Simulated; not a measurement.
## Lattice dynamics of Be2C (Fm-3m)

Task: relax Be2C (Fm-3m), then find its harmonic phonons.

Program: an electronic-structure code. Level of theory: DFT LDA, scalar-relativistic, plane waves, PAW; PAW set soft_1. Results are calculated unless marked as measured.

The database entry behind the starting cell differs from later determinations by our own check (0.1 to 0.3 % short, probably kX units), so it need not match the best structure at ambient conditions.

## (1) Starting point

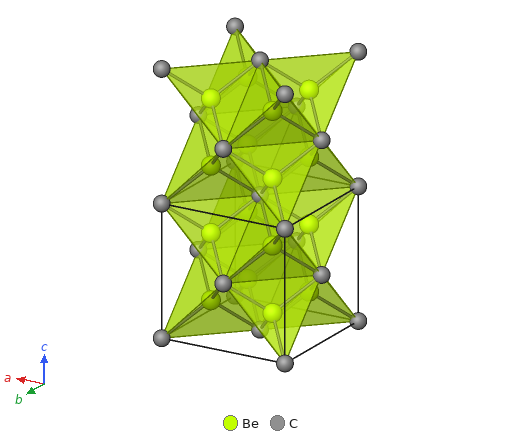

The starting structure, seen from a free direction (beryllium green, carbon grey). 1×1×2 cells are drawn. This picture shows the conventional cell, with its axes. Some periodic images of atoms are drawn too.

## (2) Coarse relaxation

A rough relaxation comes first, because large forces or stress need no tight tolerances yet.

File input.yaml:

```yaml
crystal:
  lattice:
    - [0.0, 2.165, 2.165]
    - [2.165, 0.0, 2.165]
    - [2.165, 2.165, 0.0]
  atoms:
    - { symbol: Be, position: [0.25, 0.25, 0.25] }
    - { symbol: Be, position: [0.75, 0.75, 0.75] }
    - { symbol: C, position: [0.0, 0.0, 0.0] }
kpoints:
  mp_grid: { grid: [8, 8, 8] }
hamiltonian:
  xc: lda
  pseudopotentials: { kind: paw, paw: { folder: soft_1 }, xc_functional: pbe }
scf:
  occupations: { method: gaussian, width: 0.1 }
output:
  forces: true
  stress: true
  eigenvalues: true
relax:
  adjacent_minimum: "off"
  f_tol: 0.05
  max_steps: 80
  cell: { stress_tol: 0.5 }
```

Command:

```console
> dft run input.yaml --threads 4 --pin off --max-ram 10240MiB --backend cpu --events-out ev --progress --plain --runs-dir out
```

Numbers of over 12 decimals in the logs are rounded to 6 here.

Output:

```text
The last accepted step is kept in <dir> (removed where the run ends without a failure and the disk answers)
Engine: dft, x86_64-unknown-linux-gnu
Pseudopotentials: kind: paw
Pseudopotential: Be, paw, valence charge 2, recommended cutoff 420 eV (normal), soft_1/Be.paw
Pseudopotential: C, paw, valence charge 4, recommended cutoff 420 eV (normal), soft_1/C.paw
Functional definition: SPW92
[...]
F+E_penalty+E_count = -420.36167078 eV   max|allowed force component| = 1.419e-16 eV/Å   (the final SCF, on the basis selected at the relaxed cell)
  cell:  # Å, volume = 19.4144 Å³
    - [0, 2.133197, 2.133197]
    - [2.133197, 0, 2.133197]
    - [2.133197, 2.133197, 0]
  atoms:
    - { symbol: Be, position: [0.250000, 0.250000, 0.250000] }
    - { symbol: Be, position: [0.75, 0.75, 0.75] }
    - { symbol: C, position: [0, 0, 0] }
[key lines of the parts left out:]
SCF converged after 4 iterations
Free energy (F): -420.361671 eV
Fermi energy:    10.479682 eV
P = ⅓ Tr σ = 0.2034 GPa (2.034 kbar)
```

Elapsed: 0.73 s, on 4 threads of Intel Xeon Platinum 8488C (Sapphire Rapids), shared host; peak memory 0.4 GiB.

Relaxation path:

| step | energy less that of the first step (eV) | largest force component (eV/Å) | pressure (GPa) | volume (Å³) |
| --- | --- | --- | --- | --- |
| 1 | 0.0000 | 0.0000 | -8.75 | 20.30 |
| 2 | -0.0175 | 0.0000 | -4.91 | 19.90 |
| 3 | -0.0253 | 0.0000 | 0.28 | 19.41 |
| 4* | -0.0244 | 0.0000 | 0.20 | 19.41 |

Relaxation steps marked * repeat the geometry before them on a plane-wave basis chosen anew for their cell, so energy and pressure can jump there.

The run keeps the 48 symmetry operations that it works with, so distortions that break them were not tested.

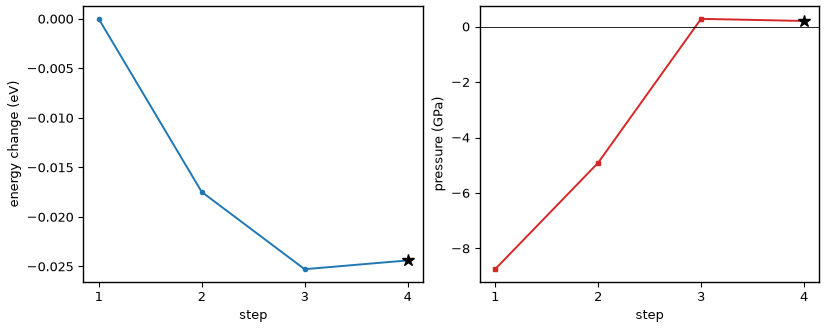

Energy and pressure along the relaxation. Stars mark steps on a basis chosen anew.

| conventional cell, symmetrised | before | after | change |
| --- | --- | --- | --- |
| a (Å) | 4.330 | 4.266 | -1.5 % |
| b (Å) | 4.330 | 4.266 | -1.5 % |
| c (Å) | 4.330 | 4.266 | -1.5 % |
| volume (Å³/atom) | 6.77 | 6.47 | -4.3 % |

Final coordinates:

```xyz
3
Lattice="0.0000 2.1332 2.1332 2.1332 0.0000 2.1332 2.1332 2.1332 0.0000" Properties=species:S:1:pos:R:3 pbc="T T T"
Be    1.0666    1.0666    1.0666
Be    3.1998    3.1998    3.1998
C     0.0000    0.0000    0.0000
```

This step gave:

- pressure: 0.2034 GPa
- gap on the k-mesh: 1.207 eV
- volume per atom: 6.471 Å³
- direct gap on mesh: 4.114 eV

In this step the volume went from 6.77 to 6.47 Å³/atom.

## (3) Bringing the structure to rest

The cell and atoms are relaxed, since residual forces and stress would shift the frequencies.

input.yaml, the sections that differ from step 2:

```yaml
crystal:
  lattice:
    - [0.0, 2.1331970347, 2.1331970347]
    - [2.1331970347, 0.0, 2.1331970347]
    - [2.1331970347, 2.1331970347, 0.0]
  atoms:
    - { symbol: Be, position: [0.25, 0.25, 0.25] }
    - { symbol: Be, position: [0.75, 0.75, 0.75] }
    - { symbol: C, position: [0.0, 0.0, 0.0] }
kpoints:
  mp_grid: { grid: [10, 10, 10] }
scf:
  occupations: { method: gaussian, width: 0.02 }
relax:
  adjacent_minimum: "off"
  f_tol: 0.005
  max_steps: 80
  cell: { stress_tol: 0.05 }
# hamiltonian, output: as in step 2
```

Output:

```text
[...]
Crystal: 3 atoms, lattice volume = 19.414 Å³
Basis set: ecut = 420 eV, 339 PW (Γ)
Bands: 8, of which v1, the nominal top of the filled ones, is band 4 counted from 1 (3 counted from 0)
Symmetry: 48 space group operations
[...]
k-points: 47 of 1000
[...]
--- Band table (eV; the first three rows and the last of 47) ---
[...]
--- Relaxed structure (3 steps of the walk, 3 accepted, 1 SCFs on fresh bases) ---
[...]
cell:  # Å, volume = 19.4321 Å³
    - [0, 2.133847, 2.133847]
    - [2.133847, 0, 2.133847]
    - [2.133847, 2.133847, 0]
  atoms:
    - { symbol: Be, position: [0.25, 0.25, 0.25] }
    - { symbol: Be, position: [0.750000, 0.750000, 0.750000] }
    - { symbol: C, position: [0, 0, 0] }
[key lines of the parts left out:]
SCF converged after 4 iterations
Free energy (F): -420.362054 eV
Fermi energy:    10.468424 eV
P = ⅓ Tr σ = 0.0045 GPa (0.045 kbar)
```

Wall time 0.97 s (4 threads); peak memory 0.39 GiB.

Little changed from the start: no atom moved by 0.005 Å and no cell edge by 0.1 %.

This step gave:

```yaml
pressure: 0.004460 GPa
volume_per_atom: 6.477 Å³
direct_gap_on_mesh: 4.112 eV
```

In this step the volume went from 6.47 to 6.48 Å³/atom.

## (4) Tight relaxation

Phonons need a cell at rest on their own settings, so the relaxation is repeated with tight tolerances on forces and stress, using the mesh and the filling of the phonon run that follows.

File input.yaml:

```yaml
crystal:
  lattice:
    - [0.0, 2.1338466419, 2.1338466419]
    - [2.1338466419, 0.0, 2.1338466419]
    - [2.1338466419, 2.1338466419, 0.0]
  atoms:
    - { symbol: Be, position: [0.25, 0.25, 0.25] }
    - { symbol: Be, position: [0.75, 0.75, 0.75] }
    - { symbol: C, position: [0.0, 0.0, 0.0] }
kpoints:
  mp_grid: { grid: [12, 12, 12] }
hamiltonian:
  xc: lda
  pseudopotentials: { kind: paw, paw: { folder: soft_1 }, xc_functional: pbe }
scf:
  occupations: { method: fixed }
output:
  forces: true
  stress: true
  eigenvalues: true
  write_density: true
  write_potential: true
  elf: true
  volumetric_format: npy
relax:
  adjacent_minimum: "off"
  f_tol: 0.001
  max_steps: 60
  cell: { stress_tol: 0.01 }
```

Output:

```text
[...]
Crystal: 3 atoms, lattice volume = 19.432 Å³
Basis set: ecut = 420 eV, 339 PW (Γ)
Bands: 8, of which v1, the nominal top of the filled ones, is band 4 counted from 1 (3 counted from 0)
Symmetry: 48 space group operations
[...]
k-points: 72 of 1728
[...]
--- Band table (eV; the first three rows and the last of 72) ---
[...]
--- Relaxed structure (1 steps of the walk, 1 accepted, 1 SCFs on fresh bases) ---
[...]
cell:  # Å, volume = 19.4321 Å³
    - [0.0, 2.1338466419, 2.1338466419]
    - [2.1338466419, 0.0, 2.1338466419]
    - [2.1338466419, 2.1338466419, 0.0]
  atoms:
    - { symbol: Be, position: [0.25, 0.25, 0.25] }
    - { symbol: Be, position: [0.75, 0.75, 0.75] }
    - { symbol: C, position: [0.0, 0.0, 0.0] }
[key lines of the parts left out:]
SCF converged after 3 iterations
Free energy (F): -420.362093 eV
Fermi energy:    9.864819 eV
P = ⅓ Tr σ = 0.0031 GPa (0.031 kbar)
```

The job ended after 0.68 s (4 threads; peak memory 0.39 GiB; 1.9 s of CPU time).

Little changed from the start: no atom moved by 0.005 Å and no cell edge by 0.1 %.

This step gave:

```
pressure : 0.003091 GPa
```

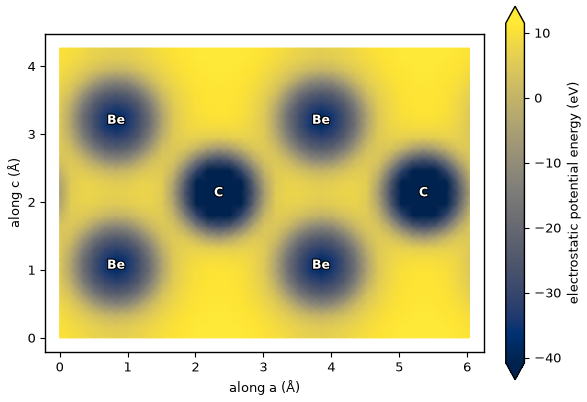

Electrostatic potential energy in the ac plane of a cell with a along [110], b along [-110] and c along [001] of the cube at fractional y = 0.000, with atoms of Be and C within 0.2 Å of it. With pseudopotentials it is smooth inside the atoms' cores, unlike the true potential. The map starts off the cell's origin, so that atoms lie inside it.

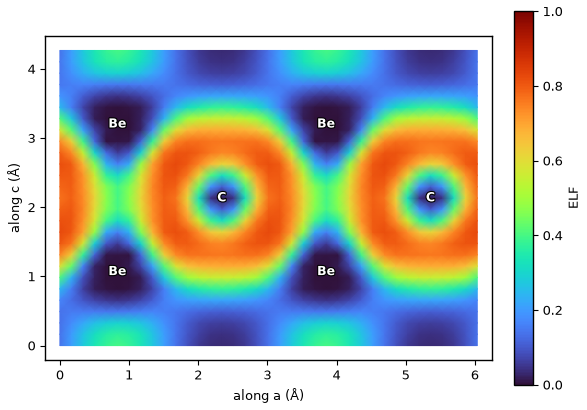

ELF in the ac plane of a cell with a along [110], b along [-110] and c along [001] of the cube at fractional y = 0.000, with atoms of Be and C within 0.2 Å of it. It is the smooth field of the valence electrons, not physical close to the nuclei. The map starts off the cell's origin, so that atoms lie inside it.

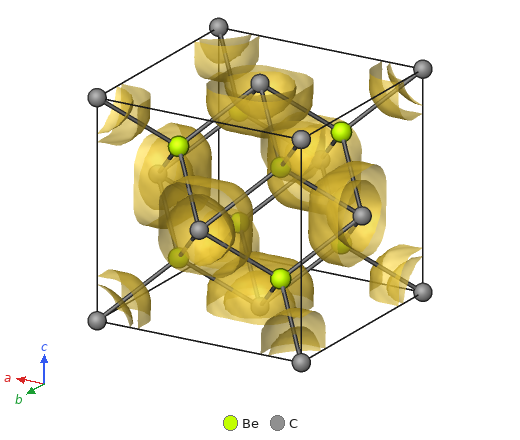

Surface of ELF = 0.75.

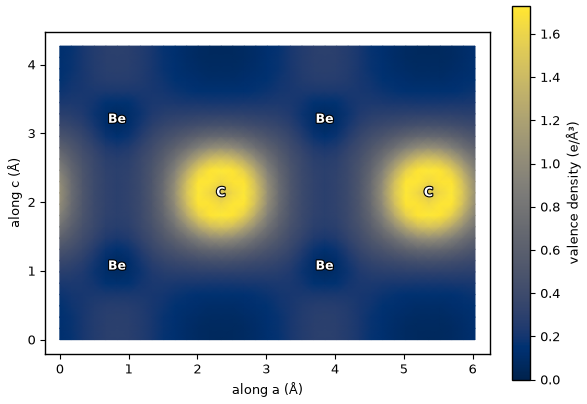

Valence density in the ac plane of a cell with a along [110], b along [-110] and c along [001] of the cube at fractional y = 0.000, with atoms of Be and C within 0.2 Å of it. It is the smooth field of the valence electrons, not physical close to the nuclei. The map starts off the cell's origin, so that atoms lie inside it.

The forces vanish by symmetry and the pressure is 0.003 GPa, within the tolerances set. The cell now holds 6.48 Å³/atom.

## (5) Linear response at the zone centre

The zone centre comes first: it holds the modes that light can see, as far as symmetry allows. The response to a homogeneous field gives the Born charges and the dielectric tensor, and its change with displacement the Raman tensors.

input.yaml, the sections that differ from step 4:

```yaml
output:
  eigenvalues: true
phonons:
  method: dfpt
  dielectric: true
  rigid_motions: translations
  raman: true
# crystal, kpoints, hamiltonian, scf: as in step 4
# relax: removed
```

Output:

```text
[...]
Crystal: 3 atoms, lattice volume = 19.432 Å³
Basis set: ecut = 420 eV, 339 PW (Γ), exchange–correlation on 48×48×48 points (8 copies of the dense FFT grid, shifted against one another)
Bands: 8, of which v1, the nominal top of the filled ones, is band 4 counted from 1 (3 counted from 0)
Symmetry: 48 space group operations
k-points: 280 of 1728 (irreducible under 4 space group operations, time reversal used)
[...]
SCF iter   1: F=—  HF=-421.127061 eV  |F-HF|=—  |Δ(HF+E_count)|=         —  Δρ=9.77e-2  dr2=2.42e0  ethr=3.10e-3  ⟨swp⟩=4.8  Hψ=14975  notcnv=0  defer=180
[...]
SCF iter   8: F=-420.362094 eV  HF=-420.362094 eV  |F-HF|=1.71e-13  |Δ(HF+E_count)|=  9.32e-12  Δρ=6.78e-8  dr2=2.44e-13  ethr=1.00e-12  ⟨swp⟩=3.5  Hψ=8727  notcnv=0
SCF 1 converged in 8 iterations: F = -420.362094 eV  dr2 = 2.44e-13
[...]
NSCF: frozen V_eff on 1 k-points
DFPT response loops at Γ: preconditioner auto → none (the input reference at scf.mixing.eps_inf says where Resta's filter doesn't serve); β = 0.50; Broyden in place of MSR1
── the response to a field inside a basis, on 12×12×12 k-points: an SCF that follows is theirs, and a resumed run solves both again ──
Bands: 5, of which v1, the nominal top of the filled ones, is band 4 counted from 1 (3 counted from 0)
k-points: 182
[...]
Eigensolver: Dense (182 Hₖ)
SCF iter   1: F=—  HF=-420.363067 eV  |F-HF|=—  |Δ(HF+E_count)|=         —  Δρ=2.62e-4  dr2=1.77e-6  ethr=1.00e-1
[...]
SCF iter   5: F=-420.363068 eV  HF=-420.363068 eV  |F-HF|=1.14e-13  |Δ(HF+E_count)|=  1.24e-11  Δρ=3.86e-8  dr2=1.23e-13  ethr=2.60e-12
SCF 1 converged in 5 iterations: F = -420.363068 eV  dr2 = 1.23e-13
[...]
SCF converged after 8 iterations
Free energy (F): -420.362094 eV
[...]
Internal energy: -420.362094 eV  (E = F + TS)
E sigma→0 (E₀):  -420.362094 eV
Fermi energy:    9.864819 eV
[...]
--- Band table (eV; the first three rows and the last of 280) ---
[...]
--- Phonons (Γ-DFPT): 2 representative perturbations + reference, on 280 of 1728 k-points (Σ response iterations 7) ---
  k mesh reduced under 4 symmetry operations, with k and −k counted as one. Each operation leaves every solved perturbation unchanged. A smaller set is not considered because the run solves the response to a homogeneous field
  ASR residual: 4.026e-5 → 0.000e0 eV/Å²; symmetrization residual: 1.146e-7 eV/Å²
  ASR residual per site (eV/Å²): 1.74e-7 1.74e-7 4.03e-5
  Γ frequencies (cm⁻¹): 0.00 0.00 0.00 674.95 674.95 674.95 722.30 722.30 722.30
  ε∞ (high-frequency dielectric tensor):
        6.837398     0.000000     0.000000
        0.000000     6.837398    -0.000000
        0.000000    -0.000000     6.837398
  ε⁰ (static dielectric tensor: ions relaxed, cell fixed):
       13.964768    -0.000000    -0.000000
       -0.000000    13.964768    -0.000000
       -0.000000    -0.000000    13.964768
  ε⁰ − ε∞ (ionic part):
        7.127370    -0.000000    -0.000000
       -0.000000     7.127370    -0.000000
       -0.000000    -0.000000     7.127370
  softest optical mode at Γ: 674.95 cm⁻¹; the repairs (sum rule, projections) moved no ω² at Γ by more than (0.97 cm⁻¹)²
  Born effective charges Z* (e; rows j = field, columns β = displacement):
    site 0:
         1.52004   -0.00000    0.00000
         0.00000    1.52004    0.00000
        -0.00000   -0.00000    1.52004
    site 1:
         1.52004   -0.00000   -0.00000
         0.00000    1.52004   -0.00000
         0.00000    0.00000    1.52004
    site 2:
        -3.04008    0.00000   -0.00000
        -0.00000   -3.04008   -0.00000
        -0.00000    0.00000   -3.04008
  Z* charge neutrality: 3.316e-4 e pre-enforcement
  solved inside a basis spanned on kpoints, on 12×12×12 k-points transformed towards the longest dipole: ε∞ is read to err by 1.9e-2, Z* by 1.0e-2 e (field_mesh: kpoints solves on kpoints); Z* is corrected for what the basis lacks
  Raman tensors (in the event stream and the table raman_tensors.tsv): an entry may err by 3.3e-4 Å², one of the second-order susceptibility by 8.0e-20 pm/V (basis, points and sum rule); their sum over the sites missed zero by 1.694e-16 Å² ahead of its enforcement
  optical modes at Γ without the LO–TO term, one row a degenerate level:
      ω (cm⁻¹)  modes    IR ((D/Å)²/amu)  static Raman (Å⁴/amu)  depolarisation
        674.95      3            88.7458                 0.0000               —
        722.30      3             0.0000                 1.7784           0.750
  optical modes at Γ + LO–TO along q̂ = [1.0000, 0.0000, 0.0000]:
      ω (cm⁻¹)  modes    IR ((D/Å)²/amu)  static Raman (Å⁴/amu)  depolarisation
        674.95      2            59.1639                 0.0000               —
        722.30      3             0.0000                 1.7784           0.750
        964.58      1            29.5819                 0.0000               —
  optical modes at Γ + LO–TO along q̂ = [0.0000, 1.0000, 0.0000]:
      ω (cm⁻¹)  modes    IR ((D/Å)²/amu)  static Raman (Å⁴/amu)  depolarisation
        674.95      2            59.1639                 0.0000               —
        722.30      3             0.0000                 1.7784           0.750
        964.58      1            29.5819                 0.0000               —
  optical modes at Γ + LO–TO along q̂ = [0.0000, 0.0000, 1.0000]:
      ω (cm⁻¹)  modes    IR ((D/Å)²/amu)  static Raman (Å⁴/amu)  depolarisation
        674.95      2            59.1639                 0.0000               —
        722.30      3             0.0000                 1.7784           0.750
        964.58      1            29.5819                 0.0000               —
```

Run time: 22 s. Hardware: 4 threads; peak memory 0.83 GiB; 81 s of CPU time.

This step gave:

```
sum-rule residual before enforcement                    : 4.03e-5 eV/Å²
miss of the charge sum rule                             : 3.32e-4 e
estimated error of the dielectric tensor                : 0.01883
estimated error of the Born charges                     : 0.01039 e
point group                                             : m-3m
highest optical mode at the zone centre (no LO-TO term) : 722.3 cm⁻¹
lowest optical zone-centre mode                         : 675.0 cm⁻¹
mean high-frequency dielectric constant                 : 6.837
largest Born charge (third of the trace)                : -3.040 e
mean static dielectric constant                         : 13.96
top of the zone-centre spectrum with the field          : 964.6 cm⁻¹
```

Without the LO-TO term. Patterns of degenerate modes are one choice out of their space. Modes at Γ, with each element's share of the kinetic energy:

| mode | frequency (cm⁻¹) | symmetry | Be % | C % |
| --- | --- | --- | --- | --- |
| 1 | 0.0 | acoustic | 60 | 40 |
| 2 | 0.0 | acoustic | 60 | 40 |
| 3 | 0.0 | acoustic | 60 | 40 |
| 4 | 675.0 | T1u | 40 | 60 |
| 5 | 675.0 | T1u | 40 | 60 |
| 6 | 675.0 | T1u | 40 | 60 |
| 7 | 722.3 | T2g | 100 | 0 |
| 8 | 722.3 | T2g | 100 | 0 |
| 9 | 722.3 | T2g | 100 | 0 |

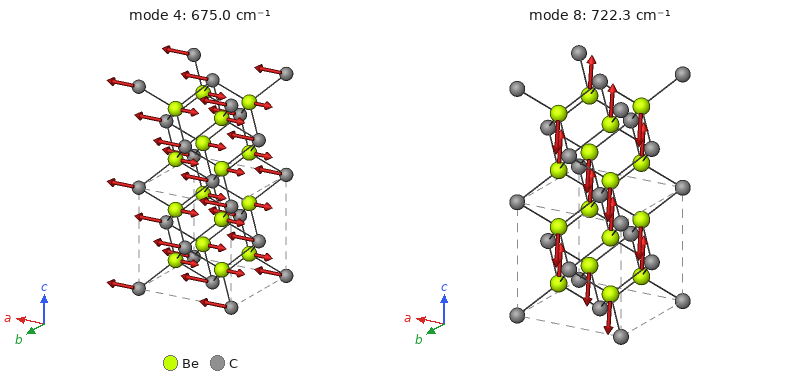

Displacement patterns of modes 4 and 8 at Γ; arrows are exaggerated. 1×1×2 conventional cells are drawn. Some periodic images of atoms are drawn too.

Optical modes at the zone centre, without and with the macroscopic field of the longitudinal modes; each column is sorted by frequency, so a row need not hold one and the same mode. Modes with and without the field, by row:

| rank among optical modes | no field (cm⁻¹) | q along (1, 0, 0) (cm⁻¹) |
| --- | --- | --- |
| 1 | 675 | 675 |
| 2 | 675 | 675 |
| 3 | 675 | 722.3 |
| 4 | 722.3 | 722.3 |
| 5 | 722.3 | 722.3 |
| 6 | 722.3 | 964.6 |

Born charge (rows field, columns displacement) (e), principal values of the symmetric part by kind of site:

| atom | atoms with these values | low | middle | high | mean |
| --- | --- | --- | --- | --- | --- |
| Be1 | 2 | 1.52 | 1.52 | 1.52 | 1.52 |
| C3 | 1 | -3.04 | -3.04 | -3.04 | -3.04 |

In full for Be1:

```
1.52 0.00 0.00
0.00 1.52 0.00
0.00 0.00 1.52
```

High-frequency dielectric tensor:

```
6.84 0.00 0.00
0.00 6.84 0.00
0.00 0.00 6.84
```

Static dielectric tensor (ions relaxed, fixed cell):

```
13.96  0.00  0.00
 0.00 13.96  0.00
 0.00  0.00 13.96
```

Transverse modes. Lines of the infrared spectrum (strongest = 100):

| position (cm⁻¹) | label | relative intensity |
| --- | --- | --- |
| 675 | T1u | 100 |
| 722 | T2g | 0.0 |

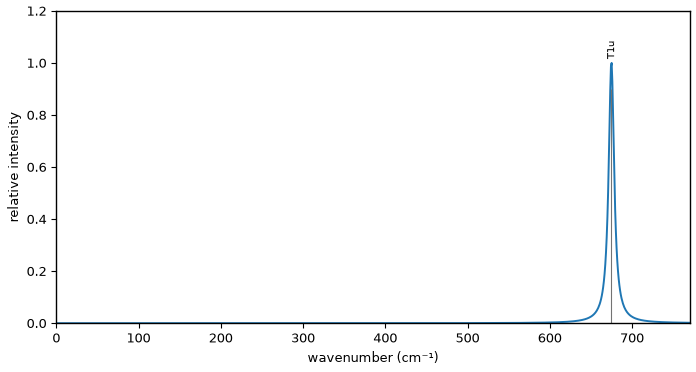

The infrared spectrum, broadened with Lorentzians of width 8 cm⁻¹; bars mark the lines.

Activity x (w_L - w)^4 (n + 1)/w, 532 nm, 300 K; modes without the macroscopic field alone. Lines of the Raman spectrum (strongest = 100):

| position (cm⁻¹) | label | relative intensity |
| --- | --- | --- |
| 675 | T1u | 0.0 |
| 722 | T2g | 100 |

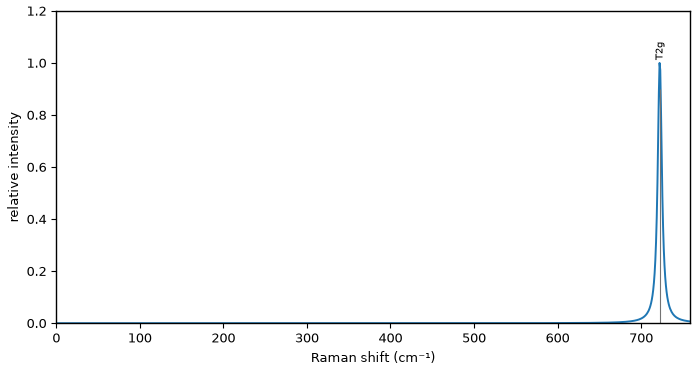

The Raman spectrum, broadened with Lorentzians of width 6 cm⁻¹; bars mark the lines.

Before it was imposed, the acoustic sum rule was missed by 4.0e-5 eV/Å² and the charge sum rule by 3.3e-4 e. Small misses are needed for a sound result but don't prove that mesh and cutoff are converged. The lowest optical mode is real, 675 cm⁻¹.

(Part 1 of 2 ends here.)

[Logs are printed without paths, hosts, clocks, repeated set-up lines and the standing remarks that a program may print on its own settings, such as how far it seeks lower states.]

[Hosts, paths, dates, database ids (printed as entryN), source tags and the programs' standing remarks are cut or masked in the printed files.]
